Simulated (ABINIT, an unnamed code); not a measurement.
**How the form of the self-energy moves the gap of TlBr (Fm-3m)**

Wanted: the gap of TlBr (Fm-3m) under several approximations, with cost.

Program: ABINIT 10.8.3. Level of theory: LDA and many-body steps on it, plane waves. Results are calculated unless marked as measured.

## (1) Set-up

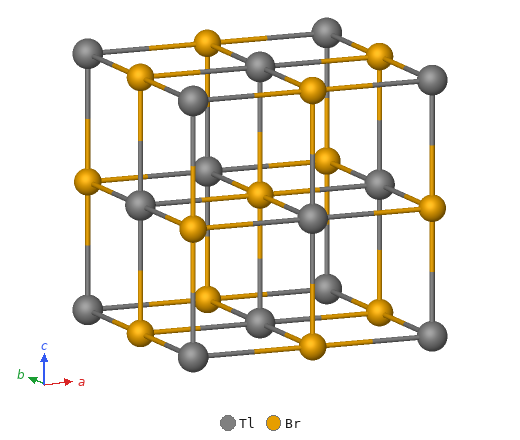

The cell as given, slightly off an axis (thallium grey, bromine orange). This picture shows the conventional cell, with its axes. Some periodic images of atoms are drawn too.

The cell and positions are those that the Materials Project relaxed with its own functionals (PBE, PBE+U or r2SCAN), kept fixed. This is not the form that TlBr usually takes at ambient conditions. Spin-orbit coupling is left out unless a step names it.

## (2) Empty states on the mesh, 4×4×4 mesh, 240 bands

This step: ABINIT 10.8.3; DFT, LDA, plane waves, norm-conserving pseudopotentials.

The sums over transitions need many empty states on a uniform mesh; this step solves for them.

Input file run.abi:

```
acell 3*1.0 Angstrom
rprim 
  0.000000000000 3.342041763500 3.342041763500
  3.342041763500 -0.000000000000 3.342041763500
  3.342041763500 3.342041763500 0.000000000000
ntypat 2
znucl 81 35
natom 2
typat 1 2
xred 
  0.000000000000 0.000000000000 0.000000000000
  0.500000000000 0.500000000000 0.500000000000
pp_dirpath "pseudos"
pseudos "Tl.upf, Br.upf"
ecut 27
ngkpt 4 4 4
nshiftk 1
shiftk 0 0 0
kptopt 1
chksymbreak 0
irdden 1
istwfk *1
nband 240
prtvol 0
optdriver 6
gwr_task "HDIAGO"
paral_kgb 0
occopt 1
indata_prefix "in"
outdata_prefix "out"
tmpdata_prefix "tmp"
```

Command:

```bash
$ OMP_NUM_THREADS=1 mpirun -n 4 abinit run.abi > log
```

Log:

```text
.Version 10.8.3 of ABINIT. v10.8.2 released Aug 2026.

 Symmetries : space group Fm -3 m (#225); Bravais cF (face-center cubic)
[... echo of the input left out ...]
== DATASET  1 ==================================================================
-   mpi_nproc: 4, omp_nthreads: 1 (-1 if OMP is not activated)

--- !DatasetInfo
iteration_state: {dtset: 1, }
dimensions: {natom: 2, nkpt: 8, mband: 240, nsppol: 1, nspinor: 1, nspden: 1, mpw: 3389, }
cutoff_energies: {ecut:  27.0, pawecutdg:  -1.0, }
[...]
Direct band gap semiconductor
 Fundamental gap:     1.960 (eV)
   VBM:     0.887 (eV) at k: [ 5.0000E-01,  0.0000E+00,  0.0000E+00]
   CBM:     2.847 (eV) at k: [ 5.0000E-01,  0.0000E+00,  0.0000E+00]
 Direct gap:         1.960 (eV) at k: [ 5.0000E-01,  0.0000E+00,  0.0000E+00]

== END DATASET(S) ==============================================================
================================================================================

 -outvars: echo values of variables after computation  --------
           etotal      0.0000000000E+00
            nband         240
             nkpt           8
          spgroup         225
 [... the other variables as echoed above ...]

 Calculation completed.
```

Run time: 95 s. Hardware: 4 MPI ranks of Arm Neoverse N1, shared host; peak memory 2.7 GiB.

Numbers from this step:

| Item | Value |
| --- | --- |
| gap | 1.960 eV |
| k of the valence top | 0.5, 0, 0 |
| k of the conduction bottom | 0.5, 0, 0 |
| least direct gap | 1.960 eV |
| k points computed | 8 |
| lowest point of the top converged band, above the valence top | 113.2407 eV |

On this mesh the gap is 1.960 eV.

The density comes from a self-consistent run that is not shown.

## (3) Screening, 4×4×4 mesh, 100 bands, screening to 141.5 eV

The RPA dielectric matrix is built and inverted for each q.

This step: RPA screening on LDA, plane waves, norm-conserving pseudopotentials.

Changes to run.abi since step 2:

```diff
@@ -20,10 +20,11 @@
 chksymbreak 0
-irdden 1
 istwfk *1
-nband 240
-prtvol 0
-optdriver 6
-gwr_task "HDIAGO"
-paral_kgb 0
 occopt 1
+irdwfk 1
+optdriver 3
+nband 100
+ecuteps 5.2
+inclvkb 2
+awtr 1
+symchi 1
 indata_prefix "in"
```

Log:

```text
.Version 10.8.3 of ABINIT. v10.8.2 released Aug 2026.

 Symmetries : space group Fm -3 m (#225); Bravais cF (face-center cubic)
[... echo of the input left out ...]
== DATASET  1 ==================================================================
-   mpi_nproc: 4, omp_nthreads: 1 (-1 if OMP is not activated)

--- !DatasetInfo
iteration_state: {dtset: 1, }
dimensions: {natom: 2, nkpt: 8, mband: 100, nsppol: 1, nspinor: 1, nspden: 1, mpw: 3389, }
cutoff_energies: {ecut:  27.0, pawecutdg:  -1.0, }
electrons: {nelect:   2.00000000E+01, charge:   0.00000000E+00, occopt:   1.00000000E+00, tsmear:   1.00000000E-02, }

 SCREENING: Calculation of the susceptibility and dielectric matrices

 Based on a program developped by R.W. Godby, V. Olevano, G. Onida, and L. Reining.
 Incorporated in ABINIT by V. Olevano, G.-M. Rignanese, and M. Torrent.
.Using double precision arithmetic ; gwpc =  8

[... cell and pseudopotentials left out ...]
--------------------------------------------------------------------------------

 ==== K-mesh for the wavefunctions ====
 Number of points in the irreducible wedge :     8
[... list of points left out ...]
 Together with 48 symmetry operations and time-reversal symmetry
 yields    64 points in the full Brillouin Zone.

 ==== Q-mesh for the screening function ====
 Number of points in the irreducible wedge :     8
[... list of points left out ...]
 Together with 48 symmetry operations and time-reversal symmetry
 yields    64 points in the full Brillouin Zone.

 setmesh: FFT mesh size selected  =    30x   30x   30
          total number of points  =        27000

 vcoul_init : cutoff-mode = AUXILIARY_FUNCTION
 q-points for optical limit:   1
     1)      0.000010    0.000020    0.000030

- screening: taking advantage of time-reversal symmetry
- Maximum band index for partially occupied states nbvw = 10
- Remaining bands to be divided among processors   nbcw = 90
- Number of bands treated by each node ~22

 Number of electrons calculated from density =   20.0000; Expected =   20.0000
 average of density, n =  0.039698
 r_s =    1.8185
 omega_plasma =   19.2194 [eV]

 calculating chi0 at frequencies [eV] :
  1    0.000000E+00    0.000000E+00
  2    0.000000E+00    1.921939E+01

--------------------------------------------------------------------------------
  q-point number  1        q = ( 0.000000, 0.000000, 0.000000) [r.l.u.]
--------------------------------------------------------------------------------
[... chi0 elements left out ...]
 For q-point:  0.000010 0.000020 0.000030
  dielectric constant =   5.1709
  dielectric constant without local fields =   6.2737

  Average fulfillment of the sum rule on Im[epsilon] for q-point    1 :     87.34  [%]
[... wings left out ...]
  q-point number  2        q = ( 0.250000, 0.000000, 0.000000) [r.l.u.]
--------------------------------------------------------------------------------
[... chi0 elements left out ...]
  Average fulfillment of the sum rule on Im[epsilon] for q-point    2 :    114.53  [%]

 [... 6 further q-points ...]
```

The job ended after 52 s (4 MPI ranks; peak memory 0.86 GiB; 3.5 min of CPU time).

Numbers from this step:

* ε∞ with local fields, on this mesh, along the program's q direction: 5.171
* the same without local fields: 6.274
* plasma frequency: 19.22 eV
* plane waves in the screening matrix: 283

Local fields lower ε∞ by 18 %.

## (4) G0W0, Godby-Needs plasmon pole

The self-energy is evaluated for the states that the input lists, and the levels follow from it, in one-shot runs by the linearised quasiparticle equation.

This step: G0W0 on LDA, plane waves, norm-conserving pseudopotentials.

Changes to run.abi since step 3:

```diff
@@ -23,8 +23,17 @@
 irdwfk 1
-optdriver 3
+optdriver 4
 nband 100
+gwcalctyp 0
+ecutsigx 27
+symsigma 1
+nkptgw 2
+kptgw 
+  0.5000000000 0.0000000000 0.0000000000
+  0.0000000000 0.0000000000 0.0000000000
+bdgw 
+  8 13
+  8 13
 ecuteps 5.2
-inclvkb 2
-awtr 1
-symchi 1
+irdscr 1
+ppmodel 1
 indata_prefix "in"
```

Log:

```text
.Version 10.8.3 of ABINIT. v10.8.2 released Aug 2026.

 Symmetries : space group Fm -3 m (#225); Bravais cF (face-center cubic)
[... echo of the input left out ...]
== DATASET  1 ==================================================================
-   mpi_nproc: 4, omp_nthreads: 1 (-1 if OMP is not activated)

--- !DatasetInfo
iteration_state: {dtset: 1, }
dimensions: {natom: 2, nkpt: 8, mband: 100, nsppol: 1, nspinor: 1, nspden: 1, mpw: 3389, }
cutoff_energies: {ecut:  27.0, pawecutdg:  -1.0, }
electrons: {nelect:   2.00000000E+01, charge:   0.00000000E+00, occopt:   1.00000000E+00, tsmear:   1.00000000E-02, }

 SIGMA: Calculation of the GW corrections

 Based on a program developped by R.W. Godby, V. Olevano, G. Onida, and L. Reining.
 Incorporated in ABINIT by V. Olevano, G.-M. Rignanese, and M. Torrent.
.Using double precision arithmetic ; gwpc =  8

[... cell and pseudopotentials left out ...]
--------------------------------------------------------------------------------

 ==== K-mesh for the wavefunctions ====
 Number of points in the irreducible wedge :     8
[... list of points left out ...]
 Together with 48 symmetry operations and time-reversal symmetry
 yields    64 points in the full Brillouin Zone.

 ==== Q-mesh for screening function ====
 Number of points in the irreducible wedge :     8
[... list of points left out ...]
 Together with 48 symmetry operations and time-reversal symmetry
 yields    64 points in the full Brillouin Zone.

 vcoul_init : cutoff-mode = AUXILIARY_FUNCTION
 q-points for optical limit:   1
     1)      0.000010    0.000020    0.000030
 setmesh: FFT mesh size selected  =    45x   45x   45
          total number of points  =        91125

 Number of electrons calculated from density =   20.0000; Expected =   20.0000
 average of density, n =  0.039698
 r_s =    1.8185
 omega_plasma =   19.2194 [eV]

 === KS Band Gaps ===
  >>>> For spin  1
   Minimum direct gap =   1.9599 [eV], located at k-point      :   0.5000  0.0000  0.0000
   Fundamental gap    =   1.9599 [eV], Top of valence bands at :   0.5000  0.0000  0.0000
                                       Bottom of conduction at :   0.5000  0.0000  0.0000
 SIGMA fundamental parameters:
 PLASMON POLE MODEL  1
 number of plane-waves for SigmaX                 3383
 number of plane-waves for SigmaC and W            283
 number of plane-waves for wavefunctions          3383
 number of bands                                   100
 number of independent spin polarizations            1
 number of spinorial components                      1
 number of k-points in IBZ                           8
 number of q-points in IBZ                           8
 number of symmetry operations                      48
 number of k-points in BZ                           64
 number of q-points in BZ                           64
 number of frequencies for dSigma/dE                 9
 frequency step for dSigma/dE [eV]                0.25
 number of omega for Sigma on real axis              0
 max omega for Sigma on real axis  [eV]           0.00
 zcut for avoiding poles [eV]                     0.10

 EPSILON^-1 parameters (SCR file):
 dimension of the eps^-1 matrix on file            283
 dimension of the eps^-1 matrix used               283
 number of plane-waves for wavefunctions          3383
 number of bands                                   100
 number of q-points in IBZ                           8
 number of frequencies                               2
 number of real frequencies                          1
 number of imag frequencies                          1

 matrix elements of self-energy operator (all in [eV])

 Perturbative Calculation

--- !SelfEnergy_ee
iteration_state: {dtset: 1, }
kpoint     : [   0.500,    0.000,    0.000, ]
spin       : 1
KS_gap     :    1.960
QP_gap     :    3.291
Delta_QP_KS:    1.331
data: !SigmaeeData |
     Band     E0 <VxcDFT>   SigX SigC(E0)      Z dSigC/dE  Sig(E)    E-E0       E
        8  -0.517 -12.650 -16.233   2.548   0.777  -0.288 -13.454  -0.804  -1.321
        9  -0.517 -12.650 -16.233   2.548   0.777  -0.288 -13.454  -0.804  -1.321
       10   0.887 -13.283 -15.695   1.365   0.792  -0.262 -14.113  -0.829   0.057
       11   2.847  -8.207  -4.925  -2.673   0.824  -0.214  -7.705   0.502   3.348
       12   4.904  -9.237  -5.683  -2.786   0.817  -0.224  -8.610   0.628   5.531
       13   4.904  -9.237  -5.683  -2.786   0.817  -0.224  -8.610   0.628   5.531

--- !SelfEnergy_ee
iteration_state: {dtset: 1, }
kpoint     : [   0.000,    0.000,    0.000, ]
spin       : 1
KS_gap     :    7.607
QP_gap     :    9.197
Delta_QP_KS:    1.589
data: !SigmaeeData |
     Band     E0 <VxcDFT>   SigX SigC(E0)      Z dSigC/dE  Sig(E)    E-E0       E
[...]
11   6.931 -10.130  -6.056  -3.198   0.801  -0.248  -9.429   0.702   7.633
       12   6.931 -10.130  -6.056  -3.198   0.801  -0.248  -9.429   0.702   7.633
       13   6.931 -10.130  -6.056  -3.198   0.801  -0.248  -9.429   0.702   7.633

== END DATASET(S) ==============================================================
================================================================================

 -outvars: echo values of variables after computation  --------
           etotal      0.0000000000E+00
            nband         100
             nkpt           8
          spgroup         225
 [... the other variables as echoed above ...]

 Calculation completed.
```

It took 26 s on 4 MPI ranks; peak memory 0.93 GiB; 1.7 min of CPU time.

This step gave:

| Property | Result |
| --- | --- |
| G0W0 gap on the points computed | 3.291 eV |
| starting gap on the mesh | 1.960 eV |
| k of the valence top | 0.5, 0, 0 |
| k of the conduction bottom | 0.5, 0, 0 |
| Z at the valence top | 0.792 |
| Z at the conduction bottom | 0.824 |
| least direct G0W0 gap on the computed points | 3.291 eV |

The gap on the mesh goes from 1.96 eV to 3.29 eV, a correction of +1.33 eV.

## (5) G0W0, von der Linden-Horsch plasmon pole

Changes to run.abi since step 4:

```diff
@@ -37,3 +37,3 @@
 irdscr 1
-ppmodel 1
+ppmodel 3
 indata_prefix "in"
```

Log:

```text
.Version 10.8.3 of ABINIT. v10.8.2 released Aug 2026.

 Symmetries : space group Fm -3 m (#225); Bravais cF (face-center cubic)
[... echo of the input left out ...]
== DATASET  1 ==================================================================
-   mpi_nproc: 4, omp_nthreads: 1 (-1 if OMP is not activated)

--- !DatasetInfo
iteration_state: {dtset: 1, }
dimensions: {natom: 2, nkpt: 8, mband: 100, nsppol: 1, nspinor: 1, nspden: 1, mpw: 3389, }
cutoff_energies: {ecut:  27.0, pawecutdg:  -1.0, }
electrons: {nelect:   2.00000000E+01, charge:   0.00000000E+00, occopt:   1.00000000E+00, tsmear:   1.00000000E-02, }

 SIGMA: Calculation of the GW corrections

 Based on a program developped by R.W. Godby, V. Olevano, G. Onida, and L. Reining.
 Incorporated in ABINIT by V. Olevano, G.-M. Rignanese, and M. Torrent.
.Using double precision arithmetic ; gwpc =  8

[... cell and pseudopotentials left out ...]
--------------------------------------------------------------------------------

 ==== K-mesh for the wavefunctions ====
 Number of points in the irreducible wedge :     8
[... list of points left out ...]
 Together with 48 symmetry operations and time-reversal symmetry
 yields    64 points in the full Brillouin Zone.

 ==== Q-mesh for screening function ====
 Number of points in the irreducible wedge :     8
[... list of points left out ...]
 Together with 48 symmetry operations and time-reversal symmetry
 yields    64 points in the full Brillouin Zone.

 vcoul_init : cutoff-mode = AUXILIARY_FUNCTION
 q-points for optical limit:   1
     1)      0.000010    0.000020    0.000030
 setmesh: FFT mesh size selected  =    45x   45x   45
          total number of points  =        91125

 Number of electrons calculated from density =   20.0000; Expected =   20.0000
[...]
number of omega for Sigma on real axis              0
 max omega for Sigma on real axis  [eV]           0.00
 zcut for avoiding poles [eV]                     0.10

 EPSILON^-1 parameters (SCR file):
 dimension of the eps^-1 matrix on file            283
 dimension of the eps^-1 matrix used               283
 number of plane-waves for wavefunctions          3383
 number of bands                                   100
 number of q-points in IBZ                           8
 number of frequencies                               2
 number of real frequencies                          1
 number of imag frequencies                          1

 matrix elements of self-energy operator (all in [eV])

 Perturbative Calculation

--- !SelfEnergy_ee
iteration_state: {dtset: 1, }
kpoint     : [   0.500,    0.000,    0.000, ]
spin       : 1
KS_gap     :    1.960
QP_gap     :    3.343
Delta_QP_KS:    1.384
data: !SigmaeeData |
     Band     E0 <VxcDFT>   SigX SigC(E0)      Z dSigC/dE  Sig(E)    E-E0       E
        8  -0.517 -12.650 -16.233   2.223   0.847  -0.181 -13.802  -1.152  -1.669
        9  -0.517 -12.650 -16.233   2.223   0.847  -0.181 -13.802  -1.152  -1.669
       10   0.887 -13.283 -15.695   1.066   0.854  -0.172 -14.432  -1.149  -0.262
[...]
--- !SelfEnergy_ee
iteration_state: {dtset: 1, }
kpoint     : [   0.000,    0.000,    0.000, ]
spin       : 1
KS_gap     :    7.607
QP_gap     :    9.472
Delta_QP_KS:    1.865
data: !SigmaeeData |
     Band     E0 <VxcDFT>   SigX SigC(E0)      Z dSigC/dE  Sig(E)    E-E0       E
[...]
12   6.931 -10.130  -6.056  -3.381   0.872  -0.147  -9.526   0.604   7.535
       13   6.931 -10.130  -6.056  -3.381   0.872  -0.147  -9.526   0.604   7.535

== END DATASET(S) ==============================================================
================================================================================

 -outvars: echo values of variables after computation  --------
           etotal      0.0000000000E+00
            nband         100
             nkpt           8
          spgroup         225
 [... the other variables as echoed above ...]

 Calculation completed.
```

Wall time 12 s (4 MPI ranks); peak memory 0.87 GiB; 49 s of CPU time.

Numbers from this step:

- G0W0 gap on the points computed: 3.343 eV
- starting gap on the mesh: 1.960 eV
- k of the valence top: 0.5, 0, 0
- k of the conduction bottom: 0.5, 0, 0
- Z at the valence top: 0.854
- Z at the conduction bottom: 0.883
- least direct G0W0 gap on the computed points: 3.343 eV

Against G0W0 in ABINIT (4×4×4 mesh, 100 bands, screening to 141.5 eV, Godby-Needs plasmon pole), the gap moves by +0.052 eV.

## (6) G0W0, Hybertsen-Louie plasmon pole

Changes to run.abi since step 5:

```diff
@@ -37,3 +37,3 @@
 irdscr 1
-ppmodel 3
+ppmodel 2
 indata_prefix "in"
```

Log:

```text
.Version 10.8.3 of ABINIT. v10.8.2 released Aug 2026.

 Symmetries : space group Fm -3 m (#225); Bravais cF (face-center cubic)
[... echo of the input left out ...]
== DATASET  1 ==================================================================
-   mpi_nproc: 4, omp_nthreads: 1 (-1 if OMP is not activated)

--- !DatasetInfo
iteration_state: {dtset: 1, }
dimensions: {natom: 2, nkpt: 8, mband: 100, nsppol: 1, nspinor: 1, nspden: 1, mpw: 3389, }
cutoff_energies: {ecut:  27.0, pawecutdg:  -1.0, }
[...]
Band     E0 <VxcDFT>   SigX SigC(E0)      Z dSigC/dE  Sig(E)    E-E0       E
[...]
12   6.931 -10.130  -6.056  -3.374   0.840  -0.190  -9.542   0.588   7.519
       13   6.931 -10.130  -6.056  -3.374   0.840  -0.190  -9.542   0.588   7.519

== END DATASET(S) ==============================================================
================================================================================

 -outvars: echo values of variables after computation  --------
           etotal      0.0000000000E+00
            nband         100
             nkpt           8
          spgroup         225
 [... the other variables as echoed above ...]

 Calculation completed.
```

It took 25 s on 4 MPI ranks; peak memory 0.91 GiB.

Numbers from this step:

```yaml
g0w0_gap_on_the_points_computed: 3.352 eV
starting_gap_on_the_mesh: 1.960 eV
k_of_the_valence_top: 0.5, 0, 0
k_of_the_conduction_bottom: 0.5, 0, 0
least_direct_g0w0_gap_on_the_computed_points: 3.352 eV
```

Against G0W0 in ABINIT (4×4×4 mesh, 100 bands, screening to 141.5 eV, Godby-Needs plasmon pole), the gap moves by +0.061 eV.

(Continued in part 2 of 2.)

[Paths, hosts, dates, memory and timing lines, banners, echoed tables and standing remarks are left out of the program output.]

[Logs are printed without paths, hosts, clocks, repeated set-up lines and the standing remarks that a program may print on its own settings, such as how far it seeks lower states.]

[Runs of the session that timed out or met a known fault of the program may be left out.]

[Hosts, paths, dates, database ids (printed as entryN), source tags and the programs' standing remarks are cut or masked in the printed files.]

[G0W0 gaps are taken among the corrected bands and points alone; a level outside them can change the order at an edge.]

[Where the unnamed code stands beside ABINIT at settings called matched, ABINIT's density can come from a denser mesh and the files from another edition; pairs whose starting gaps differed by over 0.03 eV were left out, so agreement reads better than it is.]
